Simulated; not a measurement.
# Where V_N puts its levels in the gap of GaN (F-43m)

Wanted: the transition levels of a vacancy in GaN (F-43m), from a cell of 36 host atoms with 1 N taken out.

Calculated with an electronic-structure code; place-levels on r2SCAN runs: charge-transition levels and formation energies with image-charge correction and potential alignment at the atomic sites; PAW set soft_1.

### Step 1. Starting point

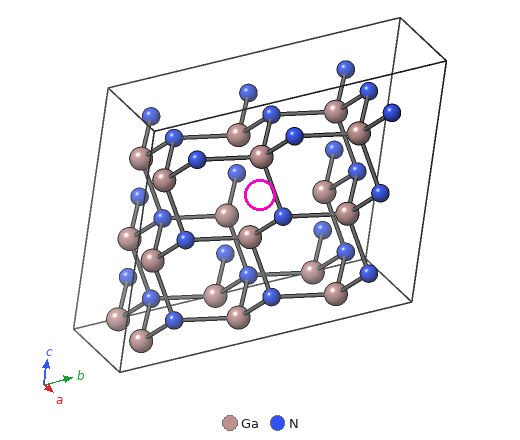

The cell as given, slightly off an axis (gallium pink, nitrogen blue). A ring marks the centre wherever it is empty. Some periodic images of atoms are drawn too.

The cell holds 35 atoms: 18 Ga and 17 N. Cell: a = 6.361 Å, b = 9.542 Å, c = 9.542 Å, α = 60.0°, β = 60.0°, γ = 60.0°. It derives from GaN (space group F-43m). Nearest the centre at fractional (0.625, 0.417, 0.417): Ga28 at 1.95 Å, Ga32 at 1.95 Å, Ga9 at 1.95 Å, Ga27 at 1.95 Å, N33 at 3.18 Å, N29 at 3.18 Å, N10 at 3.18 Å, N8 at 3.18 Å.

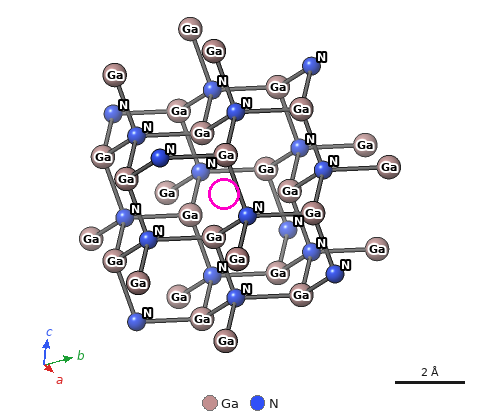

The atoms within 5 Å of the centre. A ring marks the centre wherever it is empty.

As a file:

```xyz
35
Lattice="0.0000 4.4982 4.4982 6.7473 0.0000 6.7473 6.7473 6.7473 0.0000" Properties=species:S:1:pos:R:3 pbc="T T T"
Ga    0.0000    0.0000    0.0000
N     1.1245    1.1245    1.1245
Ga    2.2491    2.2491    0.0000
N     3.3736    3.3736    1.1245
Ga    4.4982    4.4982    0.0000
N     5.6227    5.6227    1.1245
Ga    2.2491    0.0000    2.2491
N     3.3736    1.1245    3.3736
Ga    4.4982    2.2491    2.2491
N     5.6227    3.3736    3.3736
Ga    6.7473    4.4982    2.2491
N     7.8718    5.6227    3.3736
Ga    4.4982    0.0000    4.4982
N     5.6227    1.1245    5.6227
Ga    6.7473    2.2491    4.4982
N     7.8718    3.3736    5.6227
Ga    8.9964    4.4982    4.4982
N    10.1209    5.6227    5.6227
Ga    0.0000    2.2491    2.2491
N     1.1245    3.3736    3.3736
Ga    2.2491    4.4982    2.2491
N     3.3736    5.6227    3.3736
Ga    4.4982    6.7473    2.2491
N     5.6227    7.8718    3.3736
Ga    2.2491    2.2491    4.4982
N     3.3736    3.3736    5.6227
Ga    4.4982    4.4982    4.4982
Ga    6.7473    6.7473    4.4982
N     7.8718    7.8718    5.6227
Ga    4.4982    2.2491    6.7473
N     5.6227    3.3736    7.8718
Ga    6.7473    4.4982    6.7473
N     7.8718    5.6227    7.8718
Ga    8.9964    6.7473    6.7473
N    10.1209    7.8718    7.8718
```

Known beforehand: the electronic dielectric constant, 6.00, and the static one, 10.56, computed on the host (DFPT, PBEsol, on the r2SCAN cell), and a cell off the functional's own equilibrium shifts the ionic part.

The cell's shortest repeat is 6.4 Å.

### Step 2. What was run first

Levels follow from differences of total energies between charge states, each relaxed by itself.

Each atom starts 0.05 Å or so off its site in a random direction: a symmetric start keeps its symmetry, and would miss off-centre moves and Jahn–Teller distortions. Forces are taken at one point at (¼, ¼, ¼). The cell holds 1 electron more than the neutral one, with a uniform background that keeps it neutral on the whole.

The sampling was tested on the host first: at the k-points planned (1x1x1 shifted 0.25 0.25 0.25) its energy lies 0.017 eV an atom from the dense-mesh value, under the bound of 0.02 eV set for this test; that bounds the host's error, not the defect's.

One state's input; the others differ in charge, spin, start and seed, and in occupations where the table says so.

File qm1.relax/input.yaml:

```yaml
crystal:
  lattice:
    - [0.0, 4.49819389, 4.49819389]
    - [6.74729083, 0.0, 6.74729083]
    - [6.74729083, 6.74729083, 0.0]
  atoms:
    - { symbol: Ga, position: [0.0, 0.0, 0.0] }
    - { symbol: "N", position: [0.125, 0.08333333, 0.08333333] }
    - { symbol: Ga, position: [0.0, 0.0, 0.33333333] }
    - { symbol: "N", position: [0.125, 0.08333333, 0.41666667] }
    - { symbol: Ga, position: [0.0, 0.0, 0.66666667] }
    - { symbol: "N", position: [0.125, 0.08333333, 0.75] }
    - { symbol: Ga, position: [0.0, 0.33333333, 0.0] }
    - { symbol: "N", position: [0.125, 0.41666667, 0.08333333] }
    - { symbol: Ga, position: [0.0, 0.33333333, 0.33333333] }
    - { symbol: "N", position: [0.125, 0.41666667, 0.41666667] }
    - { symbol: Ga, position: [0.0, 0.33333333, 0.66666667] }
    - { symbol: "N", position: [0.125, 0.41666667, 0.75] }
    - { symbol: Ga, position: [0.0, 0.66666667, 0.0] }
    - { symbol: "N", position: [0.125, 0.75, 0.08333333] }
    - { symbol: Ga, position: [0.0, 0.66666667, 0.33333333] }
    - { symbol: "N", position: [0.125, 0.75, 0.41666667] }
    - { symbol: Ga, position: [0.0, 0.66666667, 0.66666667] }
    - { symbol: "N", position: [0.125, 0.75, 0.75] }
    - { symbol: Ga, position: [0.5, 0.0, 0.0] }
    - { symbol: "N", position: [0.625, 0.08333333, 0.08333333] }
    - { symbol: Ga, position: [0.5, 0.0, 0.33333333] }
    - { symbol: "N", position: [0.625, 0.08333333, 0.41666667] }
    - { symbol: Ga, position: [0.5, 0.0, 0.66666667] }
    - { symbol: "N", position: [0.625, 0.08333333, 0.75] }
    - { symbol: Ga, position: [0.5, 0.33333333, 0.0] }
    - { symbol: "N", position: [0.625, 0.41666667, 0.08333333] }
    - { symbol: Ga, position: [0.5, 0.33333333, 0.33333333] }
    - { symbol: Ga, position: [0.5, 0.33333333, 0.66666667] }
    - { symbol: "N", position: [0.625, 0.41666667, 0.75] }
    - { symbol: Ga, position: [0.5, 0.66666667, 0.0] }
    - { symbol: "N", position: [0.625, 0.75, 0.08333333] }
    - { symbol: Ga, position: [0.5, 0.66666667, 0.33333333] }
    - { symbol: "N", position: [0.625, 0.75, 0.41666667] }
    - { symbol: Ga, position: [0.5, 0.66666667, 0.66666667] }
    - { symbol: "N", position: [0.625, 0.75, 0.75] }
  host:
    repeats: [2, 3, 3]
    atoms:
      - { symbol: Ga, position: [0.0, 0.0, 0.0] }
      - { symbol: "N", position: [0.25, 0.25, 0.25] }
total_charge: -1
basis:
  ecutwfc: 500
  xc_grid: 2
hamiltonian:
  xc: r2scan
  pseudopotentials: { kind: paw, paw: { folder: soft_1 } }
kpoints:
  mp_grid: { grid: [1, 1, 1], shift: [0.25, 0.25, 0.25] }
scf:
  occupations: { method: fixed }
  max_iter: 100
output:
  forces: true
  charged_corrections:
    epsilon: 6.0
    static_epsilon: 10.56
    defect_position: [0.625, 0.416667, 0.416667]
relax:
  f_tol: 0.02
  max_steps: 80
  random_displacement: { amplitude: 0.05, seed: 2851 }
checkpoint:
  write: "../qm1.relax.run"
  compress: false
  write_wavefunctions: true
  write_every: 100000
```

Started as:

```console
dft run input.yaml --threads 4 --pin off --max-ram 7536MiB --backend cpu --events-out ev --progress --plain --runs-dir out
```

The relaxed structure is kept and the sampling changed to a 2×2×2 shifted mesh.

The run of this state that the levels use, under r2SCAN:

File qm1.point/input.yaml:

```yaml
crystal:
  checkpoint: "../qm1.relax.run"
  host: checkpoint
total_charge: -1
basis:
  ecutwfc: 500
  xc_grid: 2
hamiltonian:
  xc: r2scan
  pseudopotentials: { kind: paw, paw: { folder: soft_1 } }
kpoints:
  mp_grid: { grid: [2, 2, 2], shift: [0.5, 0.5, 0.5] }
scf:
  occupations: { method: fermi_dirac, width: 0.01 }
  max_iter: 100
output:
  forces: true
  eigenvalues: true
  charged_corrections:
    epsilon: 6.0
    static_epsilon: 10.56
    defect_position: [0.625, 0.416667, 0.416667]
  eigenstates: { localisation: true }
  populations: true
  band_densities: [{ bands: [v1, v1] }, { bands: [c1, c1] }]
  write_density: true
  write_potential: true
  volumetric_format: npy
  elf: true
checkpoint:
  read: "../qm1.relax.run"
  write: "../qm1.point.run"
  compress: false
  write_wavefunctions: false
  write_every: 100000
```

Relaxations under r2SCAN at one point at (¼, ¼, ¼); times on 4 threads of Arm Neoverse V1, shared host:

```
charge  moment (μB)  occupations    outcome  steps  largest displacement against the far atoms (Å)     time
    −1            0        fixed  converged      9                                            0.30     70 s
     0            1        fixed  converged      7                                            0.14  2.4 min
    +1            0        fixed  converged      7                                            0.04     55 s
    +2            1        fixed  converged      6                                            0.03  2.1 min
    +3            0        fixed  converged      5                                            0.04     48 s
    +3            2        fixed  converged     10                                            0.20  3.3 min
```

Single points under r2SCAN at a 2×2×2 shifted mesh; times on 4 threads of Arm Neoverse V1, shared host:

```
charge  moment (μB)  occupations    outcome     time
    −1            0  fermi-dirac  converged     40 s
     0            1  fermi-dirac  converged  1.7 min
    +1            0  fermi-dirac  converged     45 s
    +2            1  fermi-dirac  converged  1.8 min
    +3            0  fermi-dirac  converged     39 s
    +3            2  fermi-dirac  converged  1.7 min
```

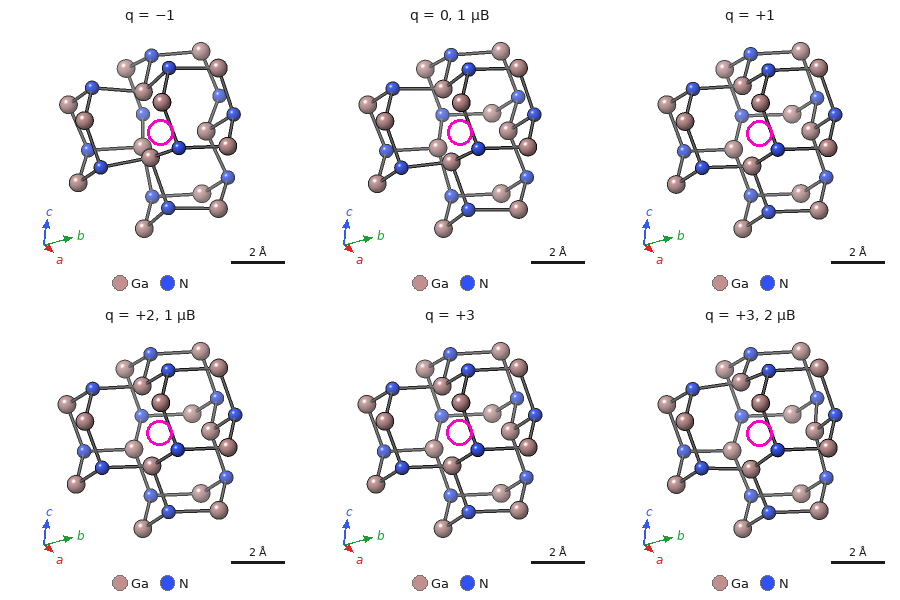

The structures near the centre after relaxation with r2SCAN, by charge. A ring marks the centre wherever it is empty.

Distances (Å) from the ideal centre to the nearest atoms after relaxation with r2SCAN:

```
charge  moment (μB)       1.       2.       3.       4.      5.      6.
    −1            0  Ga 1.78  Ga 1.80  Ga 1.81  Ga 1.85  N 3.04  N 3.04
     0            1  Ga 1.87  Ga 1.87  Ga 1.88  Ga 1.91  N 3.09  N 3.10
    +1            0  Ga 1.95  Ga 1.97  Ga 1.98  Ga 1.99  N 3.15  N 3.16
    +2            1  Ga 1.95  Ga 1.95  Ga 1.97  Ga 1.98  N 3.16  N 3.16
    +3            0  Ga 1.94  Ga 1.95  Ga 1.96  Ga 1.96  N 3.15  N 3.15
    +3            2  Ga 2.08  Ga 2.11  Ga 2.14  Ga 2.15  N 3.16  N 3.17
```

(Continued in part 2 of 2.)

[Logs are printed without paths, hosts, clocks, repeated set-up lines and the standing remarks that a program may print on its own settings, such as how far it seeks lower states.]

[Hosts, paths, dates, database ids (printed as entryN), source tags and the programs' standing remarks are cut or masked in the printed files.]

[Where a table of states has a column of steps, it counts the stored structures, which are thinned; the runs took as many ionic steps or more.]

[A defect's name tells the site on which it was built; relaxed atoms can leave that site.]

[For some hosts the program warned that the k-mesh of the response run may be too coarse for force constants and the static dielectric constant; such warnings are not shown here.]
